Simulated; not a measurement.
# Sr_Al in AlN (P6_3mc), charge +1, part 2 of 2

One charge state (+1) of a substitutional impurity in AlN (P6_3mc), run in a cell of 72 host atoms with 1 Al taken out and 1 Sr put in.

Plane-wave PAW DFT, r2SCAN; relaxation and single points of a defect supercell at fixed charge in a uniform background.

So far: Set-up; Relaxation, r2SCAN.

## (2) Relaxation, r2SCAN (continued)

Level of this step: plane-wave PAW DFT, r2SCAN; relaxation of all atoms of a defect supercell at fixed charge in a uniform background; PAW set soft_1.

Step by step:

```tsv
step	energy less that of the first step (eV)	largest force component (eV/Å)
1	0.0000	9.4363
2	-5.7345	4.7116
3	-7.8882	0.9532
4	-8.1141	0.6888
5	-8.1851	0.4025
6	-8.2175	0.2465
7	-8.2328	0.1920
8	-8.2467	0.1065
9	-8.2517	0.0767
10	-8.2539	0.1165
11	-8.2547	0.0499
12	-8.2552	0.0217
13	-8.2555	0.0114
```

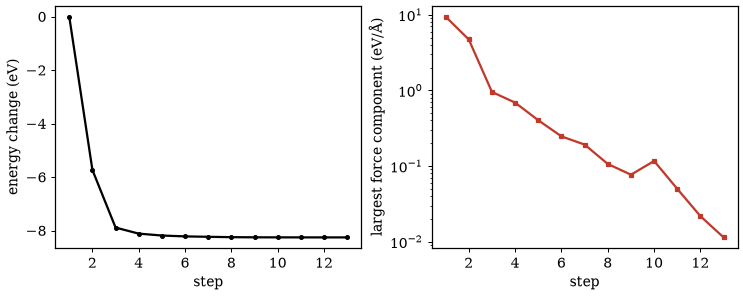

Energy and largest force along the relaxation.

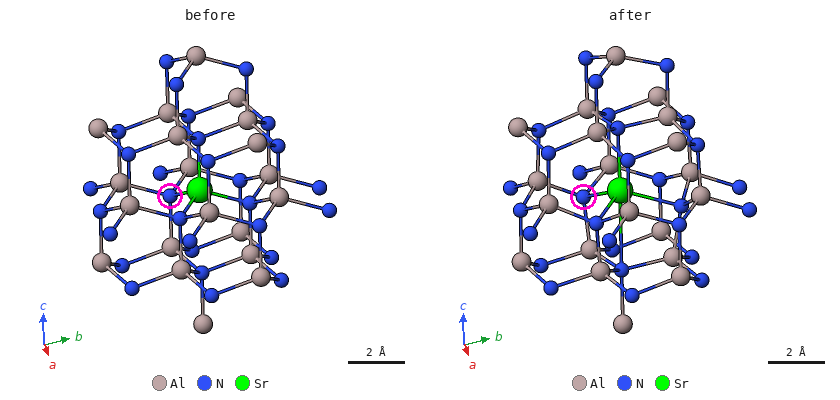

Before and after: the atoms that start within 5 Å of the centre. N11, which moves most, is ringed if it is among them.

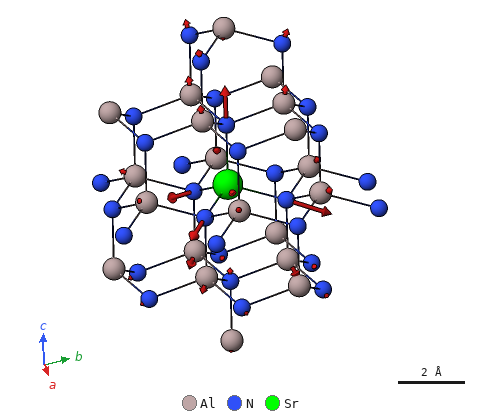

Displacements in the relaxation from the typed sites near the centre, exaggerated, the mean shift taken out; the longest in the cell stands for 0.45 Å.

The atoms that moved most (Å, from the sites as typed, ahead of the random displacement, the mean shift of all atoms taken out):

```tsv
atom	dx	dy	dz	length
N11	-0.365	-0.204	-0.161	0.448
N43	-0.005	0.417	-0.161	0.447
N40	0.006	-0.004	0.362	0.363
N35	0.286	-0.164	-0.123	0.352
Al9	-0.062	-0.036	-0.141	0.158
Al41	0.000	0.071	-0.141	0.158
Al13	-0.011	-0.012	0.111	0.112
Al45	0.005	0.015	0.110	0.111
```

The largest force component ends at 0.0114 eV/Å, within the tolerance of 0.02 eV/Å. The energy fell by 8.26 eV, counted from the randomly displaced start.

Neighbours of Sr34 at the end:

```tsv
atom	distance (Å)
N35	2.275
N43	2.289
N11	2.290
N40	2.325
N36	2.943
Al42	3.145
Al10	3.145
Al33	3.155
Al41	3.158
Al9	3.158
Al66	3.186
Al2	3.186
Al45	3.201
Al13	3.203
Al58	3.204
Al26	3.204
```

## (3) Levels and charges at this geometry

The relaxed structure is kept and the sampling changed to a 2×2×2 shifted mesh. This run also reports how far each state near the gap is spread, and the spin density at the nuclei.

The sampling is now a 2×2×2 shifted mesh.

File qp1_M2.point/input.yaml:

```yaml
crystal:
  checkpoint: "../qp1_M2.relax.run"
  host: checkpoint
total_charge: 1
basis:
  ecutwfc: 500
  xc_grid: 2
hamiltonian:
  xc: r2scan
  pseudopotentials: { kind: paw, paw: { folder: soft_1 } }
kpoints:
  mp_grid: { grid: [2, 2, 2], shift: [0.5, 0.5, 0.5] }
magnetization:
  spin_polarized: true
  initial_magnetization: 2
  spin_locking: { lock_magnetization: hard }
scf:
  occupations: { method: fermi_dirac, width: 0.01 }
  max_iter: 100
output:
  forces: true
  eigenvalues: true
  charged_corrections:
    epsilon: [4.49, 4.49, 4.72]
    static_epsilon: [8.15, 8.15, 9.65]
    defect_position: [0.444444, 0.555556, 0.499602]
  eigenstates: { localisation: true }
  populations: true
  efg: {}
checkpoint:
  read: "../qp1_M2.relax.run"
  write: "../qp1_M2.point.run"
  compress: false
  write_wavefunctions: false
  write_every: 100000
```

Started as:

```sh
> dft run input.yaml --threads 4 --pin off --max-ram 7536MiB --backend cpu --events-out ev --progress --plain --runs-dir out
```

Numbers of over 12 decimals in the logs are rounded to 6 here.

The program printed:

```text
[...]
crystal.checkpoint: the structure is that of <dir>, a `relax` run, at its step 13: its result, under r2scan at a charge of 1 e; 72 atoms read, 0 with a starting moment; crystal.structure_sha256 for this input is
Sr: output.efg is read without spin–orbit coupling, which moves field gradients at and beside such atoms by some per cent and up to a factor of two; PAW files take it under magnetization.noncollinear and magnetization.spin_orbit
[...]
Crystal: 72 atoms, lattice volume = 748.907 Å³
Basis set: ecut = 500 eV, 18913 PW (Γ), exchange–correlation on 144×144×150 points (8 copies of the dense FFT grid, shifted against one another)
Bands: 220, of which v1, the nominal top of the filled ones, is band 147 counted from 1 (146 counted from 0)
Symmetry: 1 space group operations
[...]
k-points: 4 of 8 (time reversal used)
[...]
Stability of the state it starts from, as read at its close in the collinear treatment: not read, because the mixer in use, unlike msr1, does not test its closes by its own steps (another_mixer); its run was given moments
Starting moments: Σ|m| = 2 μB on 72 of 72 sites; this step starts from the density that it was given
[...]
SCF iter  12: F=-36441.699073 eV  HF=-36441.699073 eV  |F-HF|=8.92e-9  |Δ(HF+E_count)|=   1.11e-8  Δρ=1.14e-6 (↑8.11e-7 ↓1.14e-6)  dr2=1.73e-8  dr2_τ=2.19e-10  dr2_m=1.23e-9  M=2.000 μB ∫|m|=2.233 μB  ethr=3.04e-11  ⟨swp⟩=4.0  Hψ=5612  notcnv=0
SCF 1 converged in 12 iterations: F = -36441.699073 eV  dr2 = 1.73e-8
[...]
this state was not tested for a lower state beside it, because the mixer in use, unlike msr1, does not test its closes by its own steps (another_mixer; see scf.mixing.algorithm and scf.lower_state_search)
SCF converged after 12 iterations
Magnetization: 2.0000 μB (148.0000 up, 146.0000 down)
Absolute magnetization: 2.2357 μB (∫|ρ↑−ρ↓|, with the PAW one-centre terms)
[...]
Per-site moments (μB) at R_I (Å): [(1.2979376668283634e-5, 0.773037), (-0.000286357, 0.765975), (0.00451586, 0.773067), [... 69 left out ...]
Free energy (F): -36441.699073 eV
[...]
Internal energy: -36441.699073 eV  (E = F + TS)
E sigma→0 (E₀):  -36441.699073 eV
Entropy (-TS):   -0.000000 eV (-0.000 meV/atom)
Fermi energy:    7.672560 (↑ 10.031428, ↓ 7.672501) eV
[...]
--- Forces (eV/Å), atoms counted from 1 ---
  atom   1  Al     0.00670311    -0.03090562    -0.01724834
  atom   2  Al    -0.09236443     0.07148240    -0.05696727
  [... 8 atoms left out ...]
  atom  11  N      0.10104547    -0.05534508     0.08714228
  [... 14 atoms left out ...]
  atom  26  Al    -0.07487584    -0.10711229     0.02960502
  [... 7 atoms left out ...]
  atom  34  Sr    -0.14257634     0.06893867    -0.13297927
  atom  35  N      0.12279389    -0.07791324     0.00451962
  atom  36  N     -0.01488991     0.01295063     0.02811797
  atom  37  Al     0.01484975    -0.00210884    -0.00096095
  [... 2 atoms left out ...]
  atom  40  N     -0.04501503     0.03234382     0.06354239
  [... 2 atoms left out ...]
  atom  43  N      0.09131392    -0.04448667     0.08662094
  [... 1 atom left out ...]
  atom  45  Al     0.03348869    -0.03455201    -0.01350512
  [... 12 atoms left out ...]
  atom  58  Al     0.06625825     0.11702825     0.03734420
  [... 14 atoms left out ...]
  max |Σ_I F_I| component: 2.04e-2 eV/Å
--- PAW observables at the nuclei: V_zz in 10²¹ V/m², potentials from the cell's mean, atoms counted from 1 ---
  [... 20 lines on atoms farther from the defect left out ...]
  atom  11  N  V_zz =    +6.278437   η = 0.0283   by run symmetry: allowed
            electrostatic potential = -516.310631 V   contact ρ = 1413.443303 e/Å³   contact ρ_s (e/Å³): all electrons +0.621890, valence +1.253537
  [... 28 lines on atoms farther from the defect left out ...]
  atom  26  Al V_zz =    -1.116128   η = 0.2024   by run symmetry: allowed
[...]
atom  34  Sr V_zz =    -8.198028   η = 0.3648   by run symmetry: allowed
[...]
atom  35  N  V_zz =    +2.085743   η = 0.0581   by run symmetry: allowed
[...]
atom  36  N  V_zz =    +0.509685   η = 0.3177   by run symmetry: allowed
[...]
atom  37  Al V_zz =    -1.147405   η = 0.3531   by run symmetry: allowed
[...]
atom  40  N  V_zz =    -2.130661   η = 0.0526   by run symmetry: allowed
[...]
atom  43  N  V_zz =    +6.266714   η = 0.0290   by run symmetry: allowed
[...]
atom  45  Al V_zz =    -1.058158   η = 0.5529   by run symmetry: allowed
[...]
atom  58  Al V_zz =    -1.119956   η = 0.1964   by run symmetry: allowed
[...]
F Makov-Payne    = n/a  (the rows are of the electrons' constant alone; dft place-levels tells what screens the charge)
[...]
--- Band table (eV; the first three rows and the last of 8) ---
[...]
[... further k-points left out ...]
--- Löwdin populations: 72 sites ---
  site symbol       q [e]    m [muB]
     0     Al      1.8486    -0.0003
     1     Al      1.9002    -0.0190
  [... 8 atoms left out ...]
    10      N      5.9216     0.6218
  [... 14 atoms left out ...]
    25     Al      1.8959    -0.0126
  [... 7 atoms left out ...]
    33     Sr      8.0423     0.0387
    34      N      6.0599     0.3334
    35      N      6.0443     0.0300
    36     Al      1.8919    -0.0012
  [... 2 atoms left out ...]
    39      N      6.1642     0.0296
  [... 2 atoms left out ...]
    42      N      5.9221     0.6212
  [... 1 atom left out ...]
    44     Al      1.8975    -0.0011
  [... 12 atoms left out ...]
    57     Al      1.8961    -0.0126
  [... 14 atoms left out ...]
  spilling = 0.008865 (of n_electrons = 294.000000)
```

The job ended after 3.9 min (4 threads of Arm Neoverse V1, shared host; peak memory 4.6 GiB; 15 min of CPU time).

Under r2SCAN at a 2×2×2 shifted mesh the largest force component on this structure is 0.16 eV/Å, so it isn't at rest in these settings.

From eigenstates.tsv, first k-point; energies on the run's zero. The participation number counts the atoms that a state is spread over, of 72; bands count from 0.

```tsv
spin	band	energy (eV)	occupation	participation	largest share on	share
down	140	6.748	1.00	41.9	N52	0.04
down	141	6.766	1.00	42.7	N71	0.04
down	142	6.822	1.00	37.0	N39	0.06
down	143	6.877	1.00	42.3	N23	0.04
down	144	7.300	1.00	6.5	N35	0.35
down	145	7.507	1.00	4.2	N40	0.47
down	146	7.959	0.00	6.6	N43	0.26
down	147	8.118	0.00	6.7	N11	0.25
down	148	12.848	0.00	26.1	Sr34	0.14
down	149	13.027	0.00	38.3	Sr34	0.10
down	150	13.168	0.00	35.9	Sr34	0.11
up	142	6.705	1.00	37.0	N35	0.07
up	143	6.745	1.00	38.8	N23	0.06
up	144	6.793	1.00	38.2	N39	0.06
up	145	6.874	1.00	41.6	N55	0.04
up	146	6.937	1.00	8.2	N35	0.32
up	147	7.464	1.00	3.8	N40	0.49
up	148	12.806	0.00	25.1	Sr34	0.14
up	149	12.998	0.00	37.6	Sr34	0.10
up	150	13.125	0.00	30.1	Sr34	0.13
up	151	13.164	0.00	43.6	Sr34	0.09
up	152	13.264	0.00	55.7	Sr34	0.05
```

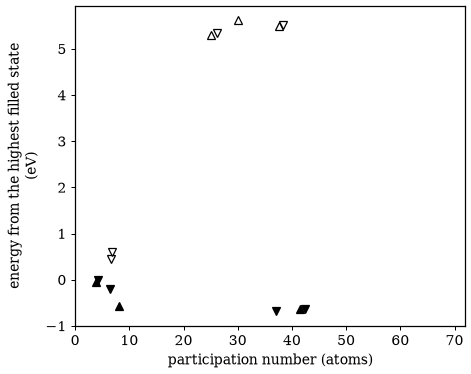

States next to the filling edge at the first k-point: energy against spread. Filled marks are occupied, open marks empty; triangles up and down are the spins.

Under r2SCAN at the first k-point of a 2×2×2 shifted mesh, the highest filled state is spin down, spread over 4 of 72 atoms, and the lowest empty one, 0.45 eV above it, is spin down, spread over 7 of 72 atoms.

Valence electrons by atom (Löwdin), nearest atoms first, with the excess over far atoms of the same element, which can also hold differences between inequivalent host sites (the log counts sites from 0):

```tsv
atom	distance from the centre (Å)	electrons	excess
Sr34	0.09	8.042	-
N35	2.24	6.060	-0.003
N40	2.26	6.164	0.102
N43	2.33	5.922	-0.140
N11	2.34	5.922	-0.141
N36	3.01	6.044	-0.018
Al58	3.15	1.896	0.046
Al26	3.15	1.896	0.046
```

The largest moments in the atoms' spheres: N11 0.43, N43 0.43, N35 0.23, N51 0.10, N59 0.09, N27 0.09 μB.

Contact couplings A = (2/3) μ0 ge μB gN μN ρs / (2S h), for each element's most abundant magnetic isotope:

```tsv
atom	isotope	distance from the centre (Å)	contact spin density (e/Å³)	A (MHz)
Sr34	87Sr	0.09	1.80	-25.9
N11	14N	2.34	0.622	14.9
N43	14N	2.33	0.620	14.9
Al10	27Al	3.20	-0.150	-13.0
Al42	27Al	3.19	-0.150	-12.9
Al66	27Al	3.18	-0.124	-10.7
Al2	27Al	3.19	-0.124	-10.7
Al9	27Al	3.23	-0.107	-9.2
Al41	27Al	3.22	-0.107	-9.2
N35	14N	2.24	0.293	7.0
```

From the caveats of place-levels on the r2SCAN run of this state at a 2×2×2 shifted mesh, each cut to its opening words:

- charge +1 (2 μB): it parts from the run at its places by a charge that spreads by about 1.7 Å along one vector (1.4 Å or more is wide), by its potential at epsilon [4.49, 4.49, [...]
- charge +1 (2 μB): its alignment with the host at atomic sites is doubtful: the mean over the far sites moves by -0.1008 eV from their farther parts to their nearer, more than [...]
- charge +1 (2 μB): its displacements don't fall off away from the defect: farther atoms stand 0.023 Å off the host's places
- charge +1 (2 μB): flagged: stability check not made

## (4) Results

| Property | Result |
| --- | --- |
| charge | +1 |
| total moment | 2.00 μB, locked in the input |
| energy gained in the first finished relaxation of this state as set up | 8.26 eV, from the randomly displaced start |
| largest displacement from the ideal sites | 0.45 Å |
| neighbours of Sr34 | N 2.27, N 2.29, N 2.29, N 2.32, N 2.94, Al 3.15, Al 3.15, Al 3.16, Al 3.16, Al 3.16, Al 3.19, Al 3.19, Al 3.20, Al 3.20 Å |
| correction by place-levels, image charge and alignment (r2SCAN) | 0.48 eV |
| move of Sr34 off its site | 0.08 Å |
| highest filled state at the first k-point | spin down, spread over 4 of 72 atoms |
| lowest empty state at the first k-point | 0.45 eV above it, spin down, spread over 7 of 72 atoms |
| largest moment in an atom's sphere | 0.43 μB on N11; 1 other comes within a tenth of that |

At charge +1 the cell relaxes by 8.26 eV from its start (a figure that depends in part on that start) in its first finished relaxation; after the last one (r2SCAN) atoms stand up to 0.45 Å from the ideal sites; at the first k-point the highest filled state is spread over 4 of 72 atoms and the lowest empty one lies 0.45 eV above it. place-levels (r2SCAN) holds charge +1 at 2 μB (lowest) and 0 μB (0.49 eV over the lowest), and puts (+1/0) at 0.43 eV above the valence top, with a gap of 4.88 eV. The energy fell by 8.255 eV from the randomly displaced start; against the sites as typed, N11 ends farthest off, by 0.45 Å, once the mean shift is taken out. Against a neutral run at the same places, place-levels reads the difference in charge as wide (1.70 Å where it is widest against the cell, wide from 1.40 Å); the carrier so read can be that of either run. Limits: r2SCAN makes the gap too small and tends to spread out bound carriers; force components of up to 0.16 eV/Å remain in a run at the final settings.

[Logs are printed without paths, hosts, clocks, repeated set-up lines and the standing remarks that a program may print on its own settings, such as how far it seeks lower states.]

[Hosts, paths, dates, database ids (printed as entryN), source tags and the programs' standing remarks are cut or masked in the printed files.]

[A defect's name tells the site on which it was built; relaxed atoms can leave that site.]

[For some hosts the program warned that the k-mesh of the response run may be too coarse for force constants and the static dielectric constant; such warnings are not shown here.]
